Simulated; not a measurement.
# Ti2O: magnetic states

The task, for Ti2O: find which magnetic order is lowest, then follow the energy without spin against volume.

Computed with an electronic-structure code (DFT PBEsol, scalar-relativistic, plane waves, PAW, unless a step's input says otherwise).

1 further run of the same task is left out (set aside as unsound or not needed). Runs told in other sessions of the task aren't counted.

### Step 1. Starting point

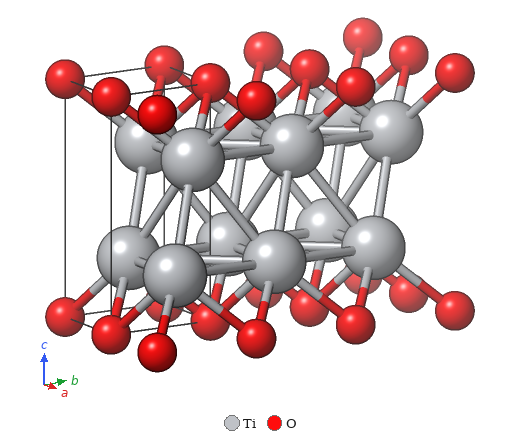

The starting structure, seen slightly off an axis (titanium light grey, oxygen red). 2×3×1 cells are drawn. Atoms on the faces are drawn again on the opposite ones.

Structure file:

```
Ti O
1.0
     2.91940    0.00000    0.00000
    -1.45970    2.52827    0.00000
     0.00000    0.00000    4.71300
Ti O
2 1
Direct
  0.66667 0.33333 0.27874
  0.33333 0.66667 0.72126
  0.00000 0.00000 0.00000
```

The structure comes from the Crystallography Open Database; it is used as listed.

### Step 2. The base input

File input.yaml:

```yaml
crystal:
  lattice:
    - [2.9193980238, 0.0, 0.0]
    - [-1.4596990119, 2.5282728524, 0.0]
    - [0.0, 0.0, 4.713]
  atoms:
    - { symbol: Ti, position: [0.6666666667, 0.3333333333, 0.27874] }
    - { symbol: Ti, position: [0.3333333333, 0.6666666667, 0.72126] }
    - { symbol: O, position: [0.0, 0.0, 0.0] }
basis:
  ecutwfc: 420
kpoints:
  mp_grid: { grid: [18, 18, 10] }
hamiltonian:
  xc: pbesol
scf:
  occupations: { method: gaussian, width: 0.1 }
output:
  forces: true
  stress: true
  eigenvalues: true
  populations: true
```

It was run beforehand and gave: -1837.2409 eV/atom at zero smearing, pressure 4.43 GPa, largest force 1.329 eV/Å, no gap on the mesh, in 6 SCF cycles and 13 s.

### Step 3. Magnetic start: large parallel starting moments

File input.yaml:

```yaml
crystal:
  lattice:
    - [2.9193980238, 0.0, 0.0]
    - [-1.4596990119, 2.5282728524, 0.0]
    - [0.0, 0.0, 4.713]
  atoms:
    - { symbol: Ti, position: [0.6666666667, 0.3333333333, 0.27874], spin: 2.5 }
    - { symbol: Ti, position: [0.3333333333, 0.6666666667, 0.72126], spin: 2.5 }
    - { symbol: O, position: [0.0, 0.0, 0.0] }
basis:
  ecutwfc: 420
kpoints:
  mp_grid: { grid: [18, 18, 10] }
hamiltonian:
  xc: pbesol
scf:
  occupations: { method: gaussian, width: 0.1 }
  lower_state_search: "off"
output:
  forces: true
  stress: true
  eigenvalues: true
  populations: true
magnetization:
  spin_polarized: true
```

Command:

```sh
> dft run input.yaml --threads 1 --pin off --max-ram 2560MiB --backend cpu --events-out ev --progress --plain --runs-dir out
```

The log of the run, shortened:

```text
Warning: RAYON_NUM_THREADS=1 ignored (pool sized by the plan → 1); use --threads N
[...]
Pseudopotentials: kind: paw
Pseudopotential: Ti, paw, valence charge 12, recommended cutoff 420 eV (normal), Ti.paw
Pseudopotential: O, paw, valence charge 6, recommended cutoff 420 eV (normal), O.paw
Functional definition: PBEsol
[...]
Crystal: 3 atoms, lattice volume = 34.787 Å³
Basis set: ecut = 420 eV, 687 PW (Γ), exchange–correlation on 40×40×64 points (8 copies of the dense FFT grid, shifted against one another)
Bands: 22, of which v1, the nominal top of the filled ones, is band 15 counted from 1 (14 counted from 0)
Symmetry: 12 space group operations
Space group: P-3m1 (ITA 164), of the structure as read, at distance tolerance 3.3e-5 Å
Magnetic group: BNS 164.85 (UNI 1315), of the structure as read, at distance tolerance 3.3e-5 Å
k-points: 330 of 3240
[...]
Starting moments: Σ|m| = 5 μB on 2 of 3 sites
[...]
SCF iter   1: F=—  HF=-5514.628365 eV  |F-HF|=—  |Δ(HF+E_count)|=         —  Δρ=1.80e-1 (↑1.63e-1 ↓1.80e-1)  dr2=2.97e1  dr2_m=5.82e0  M=0.899 μB ∫|m|=1.340 μB  β_m=0.30  ethr=3.10e-3  ⟨swp⟩=4.6  Hψ=53721  notcnv=0
[...]
spin-set hold released at iteration 7 (site moments contracting): the magnetisation degrees of freedom join the quasi-Newton model from the next iteration; the mixer history was flushed
[...]
SCF iter  17: F=-5511.724681 eV  HF=-5511.724681 eV  |F-HF|=3.64e-12  |Δ(HF+E_count)|=  1.39e-10  Δρ=6.98e-8 (↑6.98e-8 ↓3.44e-8)  dr2=8.33e-13  dr2_m=5.81e-13  M=-0.000 μB ∫|m|=0.000 μB  ethr=1.00e-12  ⟨swp⟩=1.0  Hψ=33049  notcnv=0
WARN: the starting moments were not kept: the SCF closed with an absolute magnetisation of 9.5e-7 μB, where they sum to 5 μB in size (2 sites). That is at most 0.1 of that sum. Measured as dr2_m measures the in/out step, that magnetisation stands 1.0e-13 eV from none, at or under the [...]
SCF converged after 17 iterations
Magnetization: -0.0000 μB (15.0000 up, 15.0000 down)
Absolute magnetization: 0.0000 μB (∫|ρ↑−ρ↓|, with the PAW one-centre terms)
Spin contamination: 0.0000 ħ² per cell (⟨S²⟩ above its minimum at these occupations)
Per-site moments (μB) at R_I (Å): [(-3.296291551456811e-8, 0.8815129394801346), (-3.296291543701416e-8, 0.8815129394801346), (4.231791270327337e-8, 0.8815129394801346)]
Free energy (F): -5511.724681 eV
[...]
E sigma→0 (E₀):  -5511.722595 eV
Entropy (-TS):   -0.004171 eV (-1.390 meV/atom)
Fermi energy:    16.004240 eV
[...]
--- Forces (eV/Å), atoms counted from 1 ---
  atom   1  Ti    -0.00000000     0.00000000    -1.32870976
  atom   2  Ti     0.00000000    -0.00000000     1.32870976
  atom   3  O      0.00000000    -0.00000000     0.00000000
[...]
--- Stress (GPa, compression-positive) ---
        2.787325       0.000000      -0.000000
        0.000000       2.787325       0.000000
       -0.000000      -0.000000       7.706873
  P = ⅓ Tr σ = 4.4272 GPa (44.272 kbar)
--- Band table (eV; the first three rows and the last of 660) ---
  k-point 0 ↑: bands = ["-40.8961", "-40.7103", "-17.7519", "-16.9579", "-16.9579", "-16.8443", "-16.8304", "-16.8304", "-4.9988", "8.3493", "10.2191", "10.2191", "12.2691", "15.5635", "16.3486", "16.4364", "16.4364", "16.9303", "16.9303", "17.3482", "17.3482", "20.1802"]
[...]
--- Löwdin populations: 3 sites ---
  site symbol       q [e]    m [muB]
     0     Ti     11.5283    -0.0000
     1     Ti     11.5283    -0.0000
     2      O      6.6985     0.0000
  spilling = 0.008163 (of n_electrons = 30.000000)
```

Run time: 53 s. Hardware: 1 thread of Arm Neoverse V1, shared host; peak memory 0.58 GiB.

Result: -1837.2409 eV/atom at zero smearing, pressure 4.43 GPa, largest force 1.329 eV/Å and no gap on the mesh. The moments have vanished. The log warns that the starting moments were lost.

### Step 4. Start: antiferromagnetic in the cell, signs +-

input.yaml, as its differences from that of step 3:

```diff
@@ -6,4 +6,4 @@
   atoms:
-    - { symbol: Ti, position: [0.6666666667, 0.3333333333, 0.27874], spin: 2.5 }
-    - { symbol: Ti, position: [0.3333333333, 0.6666666667, 0.72126], spin: 2.5 }
+    - { symbol: Ti, position: [0.6666666667, 0.3333333333, 0.27874], spin: 1.0 }
+    - { symbol: Ti, position: [0.3333333333, 0.6666666667, 0.72126], spin: -1.0 }
     - { symbol: O, position: [0.0, 0.0, 0.0] }
```

Command:

```sh
> dft run input.yaml --threads 1 --pin off --max-ram 2560MiB --backend cpu --events-out ev --progress --plain --runs-dir out
```

The log of the run, shortened:

```text
Warning: RAYON_NUM_THREADS=1 ignored (pool sized by the plan → 1); use --threads N
[...]
[... 4 set-up lines as earlier in the session ...]
[...]
Crystal: 3 atoms, lattice volume = 34.787 Å³
Basis set: ecut = 420 eV, 687 PW (Γ), exchange–correlation on 40×40×64 points (8 copies of the dense FFT grid, shifted against one another)
Bands: 20, of which v1, the nominal top of the filled ones, is band 15 counted from 1 (14 counted from 0)
Symmetry: 6 space group operations
Space group: P3m1 (ITA 156), of the structure as read, at distance tolerance 3.3e-5 Å
Magnetic group: BNS 164.87 (UNI 1317), of the structure as read, at distance tolerance 3.3e-5 Å
k-points: 330 of 3240 (time reversal used)
[...]
Starting moments: Σ|m| = 2 μB on 2 of 3 sites
Starting magnetic order: antiferromagnet; an inversion exchanges its spin sublattices: spin-degenerate at every k-point
[...]
WARN: the starting moments were not kept: the SCF closed with an absolute magnetisation of 3.6e-6 μB, where they sum to 2 μB in size (2 sites). That is at most 0.1 of that sum. Measured as dr2_m measures the in/out step, that magnetisation stands 1.6e-12 eV from none, at or under the [...]
Absolute magnetization: 0.0000 μB (∫|ρ↑−ρ↓|, with the PAW one-centre terms)
Spin contamination: 0.0000 ħ² per cell (⟨S²⟩ above its minimum at these occupations)
Per-site moments (μB) at R_I (Å): [(-2.716611795725034e-8, 0.8815129394801346), (2.237287716823803e-7, 0.8815129394801346), (-6.131304951375446e-8, 0.8815129394801346)]
Free energy (F): -5511.724681 eV
[...]
E sigma→0 (E₀):  -5511.722595 eV
Entropy (-TS):   -0.004171 eV (-1.390 meV/atom)
Fermi energy:    16.004241 eV
[...]
--- Forces (eV/Å), atoms counted from 1 ---
  atom   1  Ti    -0.00000000     0.00000000    -1.32871798
  atom   2  Ti     0.00000000    -0.00000000     1.32869964
  atom   3  O     -0.00000000    -0.00000000    -0.00001362
[...]
--- Stress (GPa, compression-positive) ---
        2.787329      -0.000000      -0.000000
       -0.000000       2.787329       0.000000
       -0.000000       0.000000       7.706874
  P = ⅓ Tr σ = 4.4272 GPa (44.272 kbar)
--- Band table (eV; the first three rows and the last of 660) ---
[... band rows left out ...]
[...]
--- Löwdin populations: 3 sites ---
  site symbol       q [e]    m [muB]
     0     Ti     11.5283     0.0000
     1     Ti     11.5283     0.0000
     2      O      6.6985    -0.0000
  spilling = 0.008163 (of n_electrons = 30.000000)
```

It took 2 min on 1 thread of Arm Neoverse V1, shared host; peak memory 0.68 GiB.

Result: -1837.2409 eV/atom at zero smearing, pressure 4.43 GPa, largest force 1.329 eV/Å and no gap on the mesh. The moments have vanished. The log warns that the starting moments were lost.

### Step 5. Which state is lowest

All runs keep the base geometry. Signs run over the atoms with starting moments. Energies are extrapolated to zero smearing. The moments by site are integrated in spheres around the atoms, sized by the neighbour distance.

| start | ends | energy above the lowest (meV/atom) | site moments (μB) | gap on the mesh (eV) | pressure (GPa) | CPU time |
| --- | --- | --- | --- | --- | --- | --- |
| no spin | non-magnetic (imposed) | 0.00 | none | metal | 4.4 | 13 s |
| large parallel starting moments | non-magnetic | 0.00 | none over 0.05 | metal | 4.4 | 53 s |
| antiferromagnetic in the cell, signs +- | non-magnetic | 0.00 | none over 0.05 | metal | 4.4 | 2 min |

### Step 6. V/V0 = 1.06, start: no spin polarisation

File input.yaml:

```yaml
crystal:
  lattice:
    - [2.9766556588, 0.0, 0.0]
    - [-1.4883278294, 2.5778594189, 0.0]
    - [0.0, 0.0, 4.8054352321]
  atoms:
    - { symbol: Ti, position: [0.6666666667, 0.3333333333, 0.27874] }
    - { symbol: Ti, position: [0.3333333333, 0.6666666667, 0.72126] }
    - { symbol: O, position: [0.0, 0.0, 0.0] }
basis:
  ecutwfc: 420
kpoints:
  mp_grid: { grid: [18, 18, 10] }
hamiltonian:
  xc: pbesol
scf:
  occupations: { method: gaussian, width: 0.1 }
  lower_state_search: "off"
output:
  forces: true
  stress: true
  eigenvalues: true
  write_density: true
  write_potential: true
  elf: true
  volumetric_format: npy
```

Command:

```sh
> dft run input.yaml --threads 1 --pin off --max-ram 2560MiB --backend cpu --events-out ev --progress --plain --runs-dir out
```

The log of the run, shortened:

```text
Warning: RAYON_NUM_THREADS=1 ignored (pool sized by the plan → 1); use --threads N
[...]
[... 4 set-up lines as earlier in the session ...]
[...]
Crystal: 3 atoms, lattice volume = 36.874 Å³
Basis set: ecut = 420 eV, 701 PW (Γ), exchange–correlation on 40×40×72 points (8 copies of the dense FFT grid, shifted against one another)
Bands: 19, of which v1, the nominal top of the filled ones, is band 15 counted from 1 (14 counted from 0)
[... 2 set-up lines as earlier in the session ...]
k-points: 330 of 3240
[...]
SCF iter   1: F=—  HF=-5511.719307 eV  |F-HF|=—  |Δ(HF+E_count)|=         —  Δρ=1.26e-2  dr2=5.71e-2  ethr=1.77e-3  ⟨swp⟩=4.2  Hψ=23315  notcnv=0
[...]
SCF iter   7: F=-5511.705555 eV  HF=-5511.705555 eV  |F-HF|=2.09e-8  |Δ(HF+E_count)|=   1.14e-7  Δρ=9.80e-6  dr2=3.18e-8  ethr=3.33e-10  ⟨swp⟩=8.2  Hψ=39239  notcnv=0
[...]
SCF converged after 7 iterations
Free energy (F): -5511.705555 eV
[...]
E sigma→0 (E₀):  -5511.703330 eV
Entropy (-TS):   -0.004450 eV (-1.483 meV/atom)
Fermi energy:    14.974599 eV
[...]
--- Forces (eV/Å), atoms counted from 1 ---
  atom   1  Ti    -0.00000000     0.00000000    -1.26189984
  atom   2  Ti     0.00000000    -0.00000000     1.26189984
  atom   3  O      0.00000000     0.00000000     0.00000000
[...]
--- Stress (GPa, compression-positive) ---
       -8.049904      -0.000000      -0.000000
        0.000000      -8.049904       0.000000
       -0.000000       0.000000      -4.273673
  P = ⅓ Tr σ = -6.7912 GPa (-67.912 kbar)
--- Band table (eV; the first three rows and the last of 330) ---
  k-point 0: bands = ["-42.0303", "-41.8832", "-18.7832", "-18.1375", "-18.1375", "-18.0393", "-18.0292", "-18.0292", "-5.7367", "7.6202", "9.4445", "9.4445", "11.1650", "14.5406", "15.2973", "15.3738", "15.3738", "15.8269", "15.8269"]
[...]
```

Wall time 16 s (1 thread of Arm Neoverse V1, shared host); peak memory 0.45 GiB.

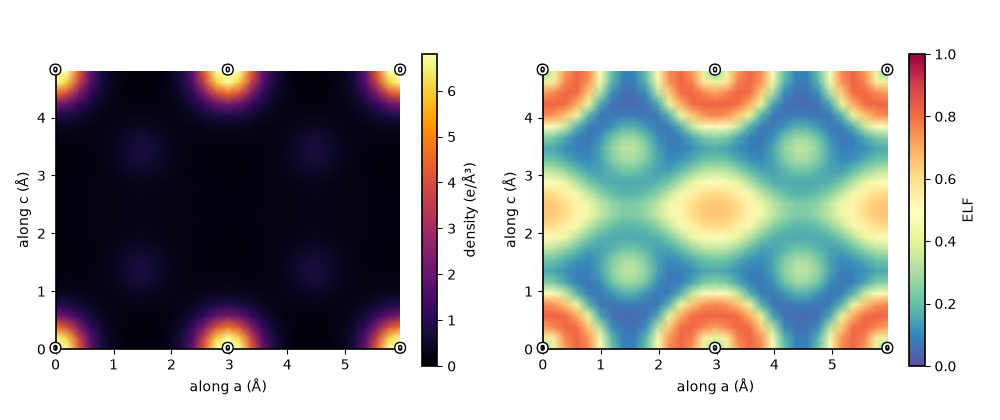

Density (left) and ELF (right) in a lattice plane of the grid's cell (edges 2.98 and 4.81 Å, at 0.000 of the third edge), which holds O. Only atoms in the plane are labelled; the density scale stops at 6.80 e/Å³. Both are smooth fields of the valence electrons: close to the nuclei they are not physical.

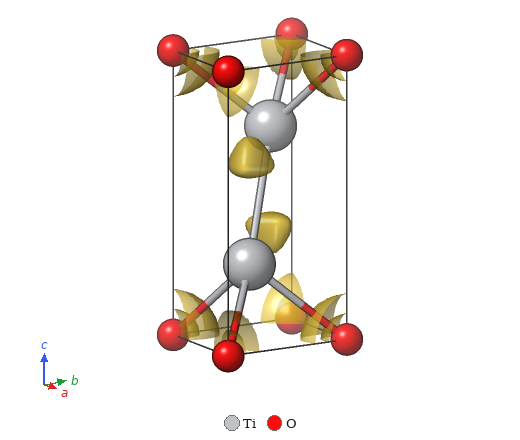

Surface of ELF = 0.76, drawn in one cell.

The highest ELF values outside the cores: 0.86 between the atoms, 1.7 Å from Ti; 0.82 in the shell around O, 0.6 Å from O.

Result: -1837.2344 eV/atom at zero smearing, pressure -6.79 GPa, largest force 1.262 eV/Å and no gap on the mesh.

(Continued in part 2 of 2.)
